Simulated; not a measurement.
# Ni3Pb2S2: a trial structure relaxed, part 2 of 4

Aim: relax Ni3Pb2S2 from this start, structure reported for this formula (R-3m, No. 166), and see where it ends.

DFT PBE, scalar-relativistic, plane waves, PAW. The steps go on from the part before.

## 3. A loose first relaxation

Contents of input.yaml:

```yaml
crystal:
  lattice:
    - [2.7879985082, 1.6096516892, 4.5527843552]
    - [-2.7879985082, 1.6096516892, 4.5527843552]
    - [0.0, -3.2193033785, 4.5527843552]
  atoms:
    - { symbol: Ni, position: [0.5, 0.0, 0.0] }
    - { symbol: Ni, position: [0.0, 0.0, 0.5] }
    - { symbol: Ni, position: [0.0, 0.5, 0.0] }
    - { symbol: Pb, position: [0.0, 0.0, 0.0] }
    - { symbol: Pb, position: [0.5, 0.5, 0.5] }
    - { symbol: S, position: [0.715, 0.715, 0.715] }
    - { symbol: S, position: [0.285, 0.285, 0.285] }
basis:
  ecutwfc: 420
kpoints:
  mp_grid: { grid: [4, 4, 4] }
hamiltonian:
  xc: pbe
scf:
  occupations: { method: gaussian, width: 0.1 }
  lower_state_search: "off"
output:
  forces: true
  stress: true
  eigenvalues: true
relax:
  adjacent_minimum: "off"
  f_tol: 0.04
  max_steps: 70
  cell: { stress_tol: 0.4 }
```

Launch:

```sh
$ dft run input.yaml --threads 1 --pin off --max-ram 2560MiB --backend cpu --events-out ev --progress --plain --runs-dir out
```

Standard output:

```text
Warning: RAYON_NUM_THREADS=1 ignored (pool sized by the plan → 1); use --threads N
Engine: dft, x86_64-unknown-linux-gnu
Pseudopotentials: kind: paw
Pseudopotential: Ni, paw, valence charge 18, recommended cutoff 420 eV (normal), Ni.paw
Pseudopotential: Pb, paw, valence charge 14, recommended cutoff 420 eV (normal), Pb.paw
Pseudopotential: S, paw, valence charge 6, recommended cutoff 420 eV (normal), S.paw
Functional definition: PBE
  parameter kappa = 0.804
  parameter beta = 0.06672455060314922
  exchange = pbe_x(kappa = kappa, mu = beta*pi^2/3)
  correlation = pbe_c(beta = beta)
Crystal: 7 atoms, lattice volume = 122.589 Å³
Basis set: ecut = 420 eV, 2421 PW (Γ), exchange–correlation on 80×80×80 points (8 copies of the dense FFT grid, shifted against one another)
Bands: 57, of which v1, the nominal top of the filled ones, is band 47 counted from 1 (46 counted from 0)
Symmetry: 12 space group operations
Space group: R-3m (ITA 166), of the structure as read, at distance tolerance 5.0e-5 Å
k-points: 13 of 64
Non-local potential: Ni, projectors of the file, l = 0: 3, l = 1: 2, l = 2: 3, l = 3: 1
Non-local potential: Pb, projectors of the file, l = 0: 2, l = 1: 2, l = 2: 2, l = 3: 2
Non-local potential: S, projectors of the file, l = 0: 2, l = 1: 2, l = 2: 2
PAW form: soft (Blöchl's): semilocal exchange-correlation on the pseudo side does not see the compensation charge
PAW one-centre angular grid: Ni, 590 points (default); XC on 64 Gauss nodes
PAW one-centre angular grid: Pb, 590 points (default); XC on 64 Gauss nodes
PAW one-centre angular grid: S, 110 points (default); XC on 64 Gauss nodes
Initial density: superposition of atomic densities (neutral atoms: chi_scale 0, normalization atom), corrected by the library's trained network
Initial wavefunctions: pseudopotential atomic-orbital guess
Functional: x = pbe(κ = 0.804, μ = 0.2195149727645171), c = pbe(β = 0.06672455060314922)
SCF iter   1: F=—  HF=-43138.029137 eV  |F-HF|=—  |Δ(HF+E_count)|=         —  Δρ=3.47e-3  dr2=1.04e-2  ethr=1.77e-3  ⟨swp⟩=7.2  Hψ=2996  notcnv=0  defer=4
preconditioner: auto → Kerker (q_TF=auto, 2.610 Å⁻¹)  [metal: Δε(μ)=0.057 eV  Ē_g=11.220 eV  σ=0.100 eV  W_gap=0.30  n_scr=26 (ndim 8)  ℏωp=28.1 eV  f_vac=0.000  D(μ)=4.13/eV (n_scr^D=26)]
SCF iter   2: F=—  HF=-43138.029726 eV  |F-HF|=—  |Δ(HF+E_count)|=   5.89e-4  Δρ=1.12e-3  dr2=1.31e-3  ethr=1.11e-5  ⟨swp⟩=2.2  Hψ=1409  notcnv=0  defer=5
SCF iter   3: F=—  HF=-43138.029859 eV  |F-HF|=—  |Δ(HF+E_count)|=   1.32e-4  Δρ=5.57e-4  dr2=4.65e-4  ethr=1.39e-6  ⟨swp⟩=2.5  Hψ=1005  notcnv=0  defer=5
SCF iter   4: F=—  HF=-43138.029847 eV  |F-HF|=—  |Δ(HF+E_count)|=   1.14e-5  Δρ=1.33e-4  dr2=4.61e-5  ethr=4.95e-7  ⟨swp⟩=2.0  Hψ=933  notcnv=0  defer=5
SCF iter   5: F=—  HF=-43138.029814 eV  |F-HF|=—  |Δ(HF+E_count)|=   3.35e-5  Δρ=4.49e-5  dr2=5.65e-6  ethr=4.91e-8  ⟨swp⟩=2.1  Hψ=901  notcnv=0  defer=5
SCF iter   6: F=—  HF=-43138.029812 eV  |F-HF|=—  |Δ(HF+E_count)|=   1.45e-6  Δρ=1.39e-5  dr2=2.92e-7  ethr=6.01e-9  ⟨swp⟩=2.0  Hψ=956  notcnv=0  defer=5
SCF iter   7: F=-43138.029812 eV  HF=-43138.029812 eV  |F-HF|=5.03e-9  |Δ(HF+E_count)|=   9.27e-9  Δρ=4.53e-6  dr2=2.02e-8  ethr=1.06e-10  ⟨swp⟩=11.2  Hψ=3699  notcnv=0
SCF 1 converged in 7 iterations: F = -43138.029812 eV  dr2 = 2.02e-8
relax step   1: F+E_penalty+E_count = -43138.02981248 eV  Δ(F+E_penalty+E_count) = +0.000e0 eV  max|allowed force component| = 1.843e0 eV/Å  Δτ_max = 0.0000 Å  P = -0.563 GPa  Ω = 122.589 Å³  (7 SCF iters, dr2 threshold 1.00e-7 eV, accepted)
Crystal: 7 atoms, lattice volume = 131.965 Å³
Basis set: ecut = 420 eV, 2601 PW (Γ), exchange–correlation on 80×80×80 points (8 copies of the dense FFT grid, shifted against one another)
Initial density: handed on by an earlier stage of this run
Initial wavefunctions: those handed on with the density
iter 1 solved again at ethr=8.59e-4 eV; its pass at ethr=3.10e-3 eV (dr2=8.08e-1 eV) is discarded
SCF iter   1: F=—  HF=-43138.383063 eV  |F-HF|=—  |Δ(HF+E_count)|=         —  Δρ=2.50e-2  dr2=8.20e-1  ethr=8.59e-4  ⟨swp⟩=1.5  Hψ=4257  notcnv=0
preconditioner: auto → Kerker (q_TF=auto, 2.578 Å⁻¹)  [metal: Δε(μ)=0.019 eV  Ē_g=10.998 eV  σ=0.100 eV  W_gap=0.10  n_scr=32 (ndim 8)  ℏωp=27.0 eV  f_vac=0.000  D(μ)=4.98/eV (n_scr^D=50)]
SCF iter   2: F=—  HF=-43138.327107 eV  |F-HF|=—  |Δ(HF+E_count)|=   5.60e-2  Δρ=9.60e-3  dr2=1.78e-1  ethr=8.59e-4  ⟨swp⟩=2.0  Hψ=853  notcnv=0
SCF iter   3: F=—  HF=-43138.307935 eV  |F-HF|=—  |Δ(HF+E_count)|=   1.92e-2  Δρ=3.72e-3  dr2=2.93e-2  ethr=1.89e-4  ⟨swp⟩=1.0  Hψ=741  notcnv=0
SCF iter   4: F=—  HF=-43138.305313 eV  |F-HF|=—  |Δ(HF+E_count)|=   2.62e-3  Δρ=9.78e-4  dr2=2.06e-3  ethr=3.12e-5  ⟨swp⟩=1.6  Hψ=930  notcnv=0
SCF iter   5: F=—  HF=-43138.304954 eV  |F-HF|=—  |Δ(HF+E_count)|=   3.59e-4  Δρ=2.86e-4  dr2=1.76e-4  ethr=2.19e-6  ⟨swp⟩=2.0  Hψ=1097  notcnv=0
SCF iter   6: F=—  HF=-43138.304951 eV  |F-HF|=—  |Δ(HF+E_count)|=   3.04e-6  Δρ=1.01e-4  dr2=1.91e-5  ethr=1.87e-7  ⟨swp⟩=2.2  Hψ=1040  notcnv=0
SCF iter   7: F=—  HF=-43138.304951 eV  |F-HF|=—  |Δ(HF+E_count)|=   7.25e-8  Δρ=3.98e-5  dr2=1.81e-6  ethr=2.03e-8  ⟨swp⟩=2.0  Hψ=1240  notcnv=0
SCF iter   8: F=-43138.304951 eV  HF=-43138.304951 eV  |F-HF|=6.21e-8  |Δ(HF+E_count)|=   2.05e-7  Δρ=9.76e-6  dr2=1.32e-7  ethr=7.45e-10  ⟨swp⟩=9.8  Hψ=3569  notcnv=0
SCF 2 converged in 8 iterations: F = -43138.304951 eV  dr2 = 1.32e-7
relax step   2: F+E_penalty+E_count = -43138.30495144 eV  Δ(F+E_penalty+E_count) = -2.751e-1 eV  max|allowed force component| = 7.337e-1 eV/Å  Δτ_max = 0.1652 Å  P = -2.971 GPa  Ω = 131.965 Å³  energy of the carried Pulay correction = -1.758e-3 eV  (8 SCF iters, dr2 threshold 7.00e-7 eV, accepted)
Crystal: 7 atoms, lattice volume = 126.292 Å³
Basis set: ecut = 420 eV, 2457 PW (Γ), exchange–correlation on 80×80×80 points (8 copies of the dense FFT grid, shifted against one another)
iter 1 solved again at ethr=1.63e-4 eV; its pass at ethr=3.10e-3 eV (dr2=1.54e-1 eV) is discarded
SCF iter   1: F=—  HF=-43138.379597 eV  |F-HF|=—  |Δ(HF+E_count)|=         —  Δρ=9.33e-3  dr2=1.51e-1  ethr=1.63e-4  ⟨swp⟩=1.5  Hψ=3447  notcnv=0
preconditioner: auto → Kerker (q_TF=auto, 2.597 Å⁻¹)  [metal: Δε(μ)=0.076 eV  Ē_g=11.289 eV  σ=0.100 eV  W_gap=0.39  n_scr=26 (ndim 8)  ℏωp=27.6 eV  f_vac=0.000  D(μ)=2.84/eV (n_scr^D=14)]
SCF iter   2: F=—  HF=-43138.365848 eV  |F-HF|=—  |Δ(HF+E_count)|=   1.37e-2  Δρ=3.93e-3  dr2=4.43e-2  ethr=1.60e-4  ⟨swp⟩=1.6  Hψ=757  notcnv=0
SCF iter   3: F=—  HF=-43138.358510 eV  |F-HF|=—  |Δ(HF+E_count)|=   7.34e-3  Δρ=1.75e-3  dr2=7.59e-3  ethr=4.71e-5  ⟨swp⟩=1.5  Hψ=749  notcnv=0
SCF iter   4: F=—  HF=-43138.357596 eV  |F-HF|=—  |Δ(HF+E_count)|=   9.15e-4  Δρ=6.54e-4  dr2=5.06e-4  ethr=8.08e-6  ⟨swp⟩=2.2  Hψ=1004  notcnv=0
SCF iter   5: F=—  HF=-43138.357563 eV  |F-HF|=—  |Δ(HF+E_count)|=   3.24e-5  Δρ=1.85e-4  dr2=6.74e-5  ethr=5.39e-7  ⟨swp⟩=2.0  Hψ=1244  notcnv=0
SCF iter   6: F=—  HF=-43138.357565 eV  |F-HF|=—  |Δ(HF+E_count)|=   2.34e-6  Δρ=5.40e-5  dr2=7.05e-6  ethr=7.17e-8  ⟨swp⟩=2.1  Hψ=964  notcnv=0
SCF iter   7: F=—  HF=-43138.357566 eV  |F-HF|=—  |Δ(HF+E_count)|=   5.46e-7  Δρ=2.48e-5  dr2=9.58e-7  ethr=7.50e-9  ⟨swp⟩=2.0  Hψ=1057  notcnv=0
SCF iter   8: F=-43138.357566 eV  HF=-43138.357566 eV  |F-HF|=4.32e-8  |Δ(HF+E_count)|=   1.10e-7  Δρ=6.06e-6  dr2=6.98e-8  ethr=7.45e-10  ⟨swp⟩=6.2  Hψ=3247  notcnv=0
SCF 3 converged in 8 iterations: F = -43138.357566 eV  dr2 = 6.98e-8
relax step   3: F+E_penalty+E_count = -43138.35756584 eV  Δ(F+E_penalty+E_count) = -5.261e-2 eV  max|allowed force component| = 3.344e-1 eV/Å  Δτ_max = 0.0344 Å  P = +2.069 GPa  Ω = 126.292 Å³  energy of the carried Pulay correction = -7.102e-4 eV  (8 SCF iters, dr2 threshold 7.00e-7 eV, accepted)
Crystal: 7 atoms, lattice volume = 128.639 Å³
Basis set: ecut = 420 eV, 2523 PW (Γ), exchange–correlation on 80×80×80 points (8 copies of the dense FFT grid, shifted against one another)
iter 1 solved again at ethr=3.09e-5 eV; its pass at ethr=3.10e-3 eV (dr2=2.91e-2 eV) is discarded
SCF iter   1: F=—  HF=-43138.379021 eV  |F-HF|=—  |Δ(HF+E_count)|=         —  Δρ=3.95e-3  dr2=2.89e-2  ethr=3.09e-5  ⟨swp⟩=1.2  Hψ=3368  notcnv=0
preconditioner: auto → Kerker (q_TF=auto, 2.589 Å⁻¹)  [metal: Δε(μ)=0.041 eV  Ē_g=11.177 eV  σ=0.100 eV  W_gap=0.23  n_scr=32 (ndim 8)  ℏωp=27.4 eV  f_vac=0.000  D(μ)=3.32/eV (n_scr^D=14)]
SCF iter   2: F=—  HF=-43138.376673 eV  |F-HF|=—  |Δ(HF+E_count)|=   2.35e-3  Δρ=1.62e-3  dr2=8.56e-3  ethr=3.07e-5  ⟨swp⟩=1.0  Hψ=741  notcnv=0
SCF iter   3: F=—  HF=-43138.375333 eV  |F-HF|=—  |Δ(HF+E_count)|=   1.34e-3  Δρ=7.95e-4  dr2=1.55e-3  ethr=9.11e-6  ⟨swp⟩=1.2  Hψ=743  notcnv=0
SCF iter   4: F=—  HF=-43138.375150 eV  |F-HF|=—  |Δ(HF+E_count)|=   1.83e-4  Δρ=2.71e-4  dr2=9.07e-5  ethr=1.65e-6  ⟨swp⟩=2.1  Hψ=925  notcnv=0
SCF iter   5: F=—  HF=-43138.375148 eV  |F-HF|=—  |Δ(HF+E_count)|=   1.55e-6  Δρ=6.28e-5  dr2=9.76e-6  ethr=9.65e-8  ⟨swp⟩=2.2  Hψ=986  notcnv=0
SCF iter   6: F=—  HF=-43138.375149 eV  |F-HF|=—  |Δ(HF+E_count)|=   6.33e-7  Δρ=2.24e-5  dr2=9.73e-7  ethr=1.04e-8  ⟨swp⟩=2.0  Hψ=1037  notcnv=0
SCF iter   7: F=-43138.375149 eV  HF=-43138.375149 eV  |F-HF|=8.35e-8  |Δ(HF+E_count)|=   1.23e-7  Δρ=9.31e-6  dr2=1.56e-7  ethr=7.45e-10  ⟨swp⟩=6.6  Hψ=3335  notcnv=0
SCF 4 converged in 7 iterations: F = -43138.375149 eV  dr2 = 1.56e-7
relax step   4: F+E_penalty+E_count = -43138.37514866 eV  Δ(F+E_penalty+E_count) = -1.758e-2 eV  max|allowed force component| = 1.995e-2 eV/Å  Δτ_max = 0.0073 Å  P = +0.071 GPa  Ω = 128.639 Å³  energy of the carried Pulay correction = -1.149e-3 eV  (7 SCF iters, dr2 threshold 7.00e-7 eV, accepted)
Initial wavefunctions: pseudopotential atomic-orbital guess (no wavefunctions were taken with the density)
iter 1 solved again at ethr=9.85e-7 eV; its pass at ethr=3.10e-3 eV (dr2=9.26e-4 eV) is discarded
SCF iter   1: F=—  HF=-43138.372511 eV  |F-HF|=—  |Δ(HF+E_count)|=         —  Δρ=5.81e-4  dr2=1.13e-5  ethr=9.85e-7  ⟨swp⟩=3.2  Hψ=4678  notcnv=0
preconditioner: auto → Kerker (q_TF=auto, 2.589 Å⁻¹)  [metal: Δε(μ)=0.048 eV  Ē_g=11.179 eV  σ=0.100 eV  W_gap=0.27  n_scr=32 (ndim 8)  ℏωp=27.4 eV  f_vac=0.000  D(μ)=3.18/eV (n_scr^D=14)]
SCF iter   2: F=—  HF=-43138.375291 eV  |F-HF|=—  |Δ(HF+E_count)|=   2.78e-3  Δρ=2.95e-4  dr2=2.88e-6  ethr=1.20e-8  ⟨swp⟩=2.0  Hψ=1045  notcnv=0
SCF iter   3: F=—  HF=-43138.376251 eV  |F-HF|=—  |Δ(HF+E_count)|=   9.60e-4  Δρ=1.14e-5  dr2=2.03e-8  ethr=3.06e-9  ⟨swp⟩=2.4  Hψ=1135  notcnv=0
SCF iter   4: F=—  HF=-43138.376252 eV  |F-HF|=—  |Δ(HF+E_count)|=   1.26e-6  Δρ=3.58e-6  dr2=1.64e-8  ethr=2.16e-11  ⟨swp⟩=2.0  Hψ=1289  notcnv=0
iter 5 did not close the SCF: its close was put off for the readings that it lacked (scf_convergence_deferred on its scf_iter line)
SCF iter   5: F=-43138.376252 eV  HF=-43138.376252 eV  |F-HF|=9.24e-10  |Δ(HF+E_count)|=   1.61e-9  Δρ=1.09e-6  dr2=3.73e-9  ethr=1.75e-11  ⟨swp⟩=1.0  Hψ=741  notcnv=0
SCF iter   6: F=-43138.376252 eV  HF=-43138.376252 eV  |F-HF|=8.59e-10  |Δ(HF+E_count)|=  4.73e-10  Δρ=7.58e-7  dr2=1.30e-9  ethr=3.96e-12  ⟨swp⟩=3.9  Hψ=2853  notcnv=0
SCF 5 converged in 6 iterations: F = -43138.376252 eV  dr2 = 1.30e-9
relax step   5: F+E_penalty+E_count = -43138.37625180 eV  Δ(F+E_penalty+E_count) = -1.103e-3 eV  max|allowed force component| = 2.036e-2 eV/Å  Δτ_max = 0.0000 Å  P = +0.069 GPa  Ω = 128.639 Å³  stress off target by 3.66e-1 GPa  SCF on the basis re-selected at this cell (its energy is not comparable with the rows above)  (6 SCF iters)
basis re-selected at this cell: Δ(F+E_penalty+E_count) = -1.103e-3 eV, ΔP = -0.003 GPa vs the last step (what re-selecting the basis moved, of the pressure what is left beyond the Pulay correction that the steps carried, after the strain that the cell walked since its last selection, with what the two solves' SCF thresholds leave and, on support functions, any second-order correction that the steps lacked; it is no measure of the basis error at this ecutwfc). This SCF's stress stands 3.66e-1 GPa from its target on what of the cell is left free (relax.cell.stress_tol is 4.00e-1 GPa) and its largest allowed force component is 2.04e-2 eV/Å (relax.f_tol is 4.00e-2 eV/Å): within both
SCF converged after 6 iterations
Free energy (F): -43138.376252 eV
Harris-Foulkes:  -43138.376252 eV  (|F-HF|=8.59e-10)
Internal energy: -43138.360374 eV  (E = F + TS)
E sigma→0 (E₀):  -43138.368313 eV
Entropy (-TS):   -0.015878 eV (-2.268 meV/atom)
Fermi energy:    11.847780 eV
--- Per-component energies (eV) ---
  E_band       = -1173.839037
  E_kinetic    = 1646.948169
  E_local      = -17228.032611  (includes V_loc(G=0)·N_el)
  E_nonlocal   = 2680.997822
  E_hartree    = 7390.078560
  E_xc         = -889.260032
  E_vxc        = -766.897738  (∫ρ·V_xc dr)
  E_paw        = -26918.463875  (= ΣΔE_a)
  E_vpaw       = -2287.018417  (= ΣTr[D̂ρ^β])
  E_aug_tail   = 0.001662  (compensation charges beyond the density's cutoff)
  E_ewald      = -9820.630070
  E_smearing   = -0.015878  (= −TS)
  E_closure    = 0.000000  (closes the sum)
  Σ components = -43138.376252   (vs F -43138.376252, Δ=0.00e0)
--- Forces (eV/Å), atoms counted from 1 ---
  atom   1  Ni    -0.00000000     0.00000000     0.00000000
  atom   2  Ni     0.00000000    -0.00000000     0.00000000
  atom   3  Ni     0.00000000     0.00000000    -0.00000000
  atom   4  Pb     0.00000000     0.00000000     0.00000000
  atom   5  Pb     0.00000000    -0.00000000     0.00000000
  atom   6  S      0.00000000    -0.00000000     0.02035975
  atom   7  S     -0.00000000     0.00000000    -0.02035975
  max |Σ_I F_I| component: 4.63e-18 eV/Å
--- Stress (GPa, compression-positive) ---
        0.285753       0.000000      -0.000000
        0.000000       0.285753       0.000000
       -0.000000       0.000000      -0.365888
  P = ⅓ Tr σ = 0.0685 GPa (0.685 kbar)
--- Band table (eV; the first three rows and the last of 13) ---
  k-point 0: bands = ["-91.0692", "-91.0663", "-91.0663", "-51.7670", "-51.7463", "-51.7463", "-51.3836", "-51.3683", "-51.3683", "-51.3479", "-51.3479", "-51.3373", "-5.1507", "-5.1507", "-5.1354", "-5.1354", "-5.1330", "-5.0636", "-5.0248", "-5.0248", "-4.9814", "-4.9814", "-2.4674", "-1.1199", "2.8532", "4.1340", "6.3335", "6.5067", "6.5067", "7.9709", "8.2568", "8.2568", "9.4947", "9.5835", "9.5835", "9.7501", "9.7501", "9.8976", "10.1456", "10.1456", "10.3869", "10.3869", "10.6587", "10.7997", "10.7997", "11.1709", "11.3119", "11.7649", "11.8206", "11.8206", "15.0568", "15.0568", "15.3164", "15.4267", "15.4267", "18.4455", "21.4722"]
  k-point 1: bands = ["-91.0688", "-91.0667", "-91.0663", "-51.7643", "-51.7489", "-51.7463", "-51.3814", "-51.3695", "-51.3673", "-51.3490", "-51.3473", "-51.3390", "-5.1486", "-5.1435", "-5.1227", "-5.1217", "-5.1201", "-5.0682", "-5.0320", "-5.0311", "-4.9921", "-4.9874", "-2.2455", "-1.2676", "2.7884", "3.7332", "6.3926", "6.5876", "6.5896", "7.5566", "7.7656", "8.3708", "9.2006", "9.3872", "9.4249", "9.6313", "9.8399", "10.0958", "10.2719", "10.3205", "10.4940", "10.6572", "10.7106", "10.8250", "10.9275", "11.3953", "11.5100", "11.9628", "12.2060", "13.1955", "14.0822", "14.4939", "14.8311", "16.7064", "16.7103", "18.6347", "19.5195"]
  k-point 2: bands = ["-91.0682", "-91.0673", "-91.0663", "-51.7600", "-51.7530", "-51.7462", "-51.3783", "-51.3717", "-51.3662", "-51.3502", "-51.3463", "-51.3411", "-5.1463", "-5.1376", "-5.1085", "-5.1000", "-5.0980", "-5.0756", "-5.0464", "-5.0463", "-5.0050", "-4.9912", "-1.7475", "-1.6878", "2.8865", "3.0912", "6.6630", "6.8258", "6.9450", "7.1913", "7.5882", "7.9110", "8.8582", "9.1078", "9.2569", "9.6396", "9.9657", "9.9917", "10.3124", "10.5503", "10.6390", "10.6943", "10.7438", "10.9305", "11.0649", "11.4598", "11.6530", "12.1030", "13.3953", "13.5895", "13.9172", "14.5112", "15.2400", "17.8518", "18.0473", "18.0853", "18.7279"]
  k-point 12: bands = ["-91.0692", "-91.0663", "-91.0663", "-51.7670", "-51.7463", "-51.7463", "-51.3836", "-51.3683", "-51.3683", "-51.3479", "-51.3479", "-51.3373", "-5.1351", "-5.1351", "-5.1244", "-5.0913", "-5.0913", "-5.0783", "-5.0441", "-5.0441", "-5.0070", "-5.0070", "-1.8082", "-1.6330", "2.6664", "3.2737", "6.5784", "6.5784", "7.1309", "7.5122", "7.5122", "8.2953", "8.3778", "9.3539", "9.3539", "9.5913", "9.5913", "10.0182", "10.3836", "10.3836", "10.6439", "10.7725", "10.7725", "11.3109", "11.6681", "11.6681", "11.8011", "11.8011", "11.8686", "13.9076", "14.7669", "14.7669", "15.1501", "17.0870", "17.5725", "17.5725", "18.6464"]
--- Relaxed structure (4 steps of the walk, 4 accepted, 1 SCFs on fresh bases) ---
  F+E_penalty+E_count = -43138.37625180 eV   max|allowed force component| = 2.036e-2 eV/Å   (the final SCF, on the basis selected at the relaxed cell)
  cell:  # Å, volume = 128.6389 Å³
    - [2.8214162559626677, 1.6289454348589552, 4.664953352596498]
    - [-2.8214162559626677, 1.6289454348589552, 4.664953352596498]
    - [-9.010021029290825e-34, -3.2578908697691413, 4.6649533525786095]
  atoms:
    - { symbol: Ni, position: [0.5, 2.7755575615628914e-17, 0.0] }
    - { symbol: Ni, position: [0.0, 0.0, 0.5] }
    - { symbol: Ni, position: [2.7755575615628914e-17, 0.5, 0.0] }
    - { symbol: Pb, position: [-5.53393075010461e-19, -5.533930750104611e-19, -5.533930749927644e-19] }
    - { symbol: Pb, position: [0.5, 0.5, 0.5000000000000001] }
    - { symbol: S, position: [0.7290826014040592, 0.7290826014040592, 0.7290826014040594] }
    - { symbol: S, position: [0.2709173985959408, 0.2709173985959408, 0.27091739859594083] }
```

Wall time 68 s (1 thread of AMD EPYC, shared host); peak memory 0.48 GiB.

Step by step:

```csv
step,E - E(step 1) (eV/cell),largest force component (eV/Å),pressure (GPa),volume (Å³)
1,0.0000,1.8427,-0.56,122.59
2,-0.2751,0.7337,-2.97,131.96
3,-0.3278,0.3344,2.07,126.29
4,-0.3453,0.0200,0.07,128.64
5,-0.3464,0.0204,0.07,128.64
```

Step 1 is the start. Step 5 repeats the geometry before it on a plane-wave basis chosen anew for that cell, so its energy need not be comparable with the rows above.

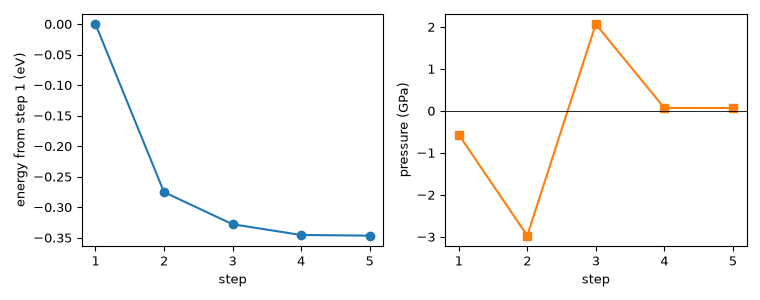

Energy and pressure along the relaxation.

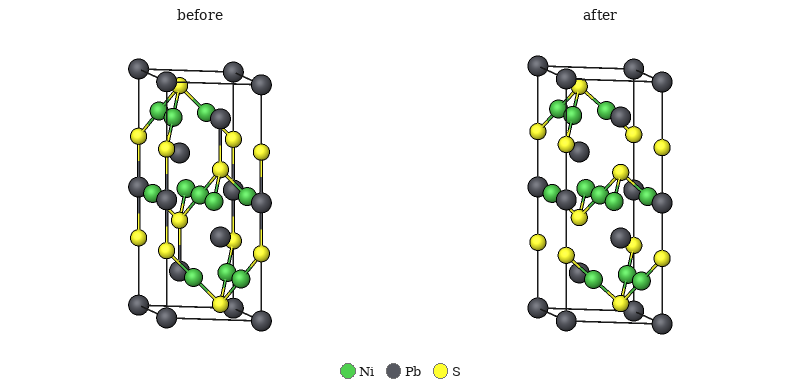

The structure before (left) and after (right) the relaxation, drawn at the same scale.

Lengths and angles in the start's conventional setting:

|  | before | after | change |
| --- | --- | --- | --- |
| a (Å) | 5.576 | 5.643 | +1.2 % |
| b (Å) | 5.576 | 5.643 | +1.2 % |
| c (Å) | 13.658 | 13.995 | +2.5 % |
| volume (Å³/atom) | 17.51 | 18.38 | +4.9 % |
| shortest distance (Å) | 2.281 | 2.187 | -4.1 % |
| space group (0.01 Å) | R-3m | R-3m | same |

Forces and stress were held to the start's 12 operations: a distortion of lower symmetry was not tested.

(Continued in part 3 of 4.)
